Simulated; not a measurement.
# Electron bands of CsCl

CsCl (space group Pm3̄m, No. 221); a = 4.123 Å. The bands below were taken from a PBEsol calculation with spin–orbit coupling by the program (a plane-wave cutoff of 420 eV and 6 × 6 × 6 k-points). Dots are the computed points. Zero is the top of the valence band.

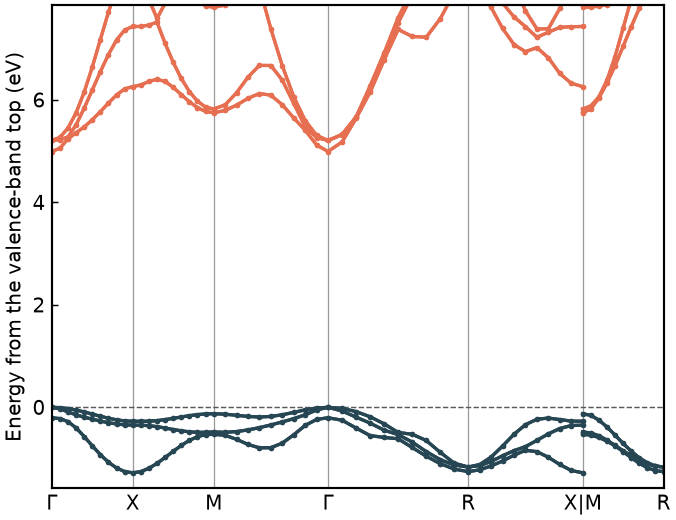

**Where on the path does the valence band peak?** At Γ.

**Where is the bottom of the conduction band?** At Γ.

**Is the gap on this path direct, and how large is it?** Direct, 4.99 eV.

PBEsol as a rule gives too small a gap, so the measured one is probably larger.

The run (SCF, optical response and bands, PBEsol, spin-orbit, CsCl, 2 atoms, k-mesh 6×6×6, cutoff 420 eV, dense mesh 8×8×8) took 45 s on 4 threads of Arm Neoverse V1, shared host.
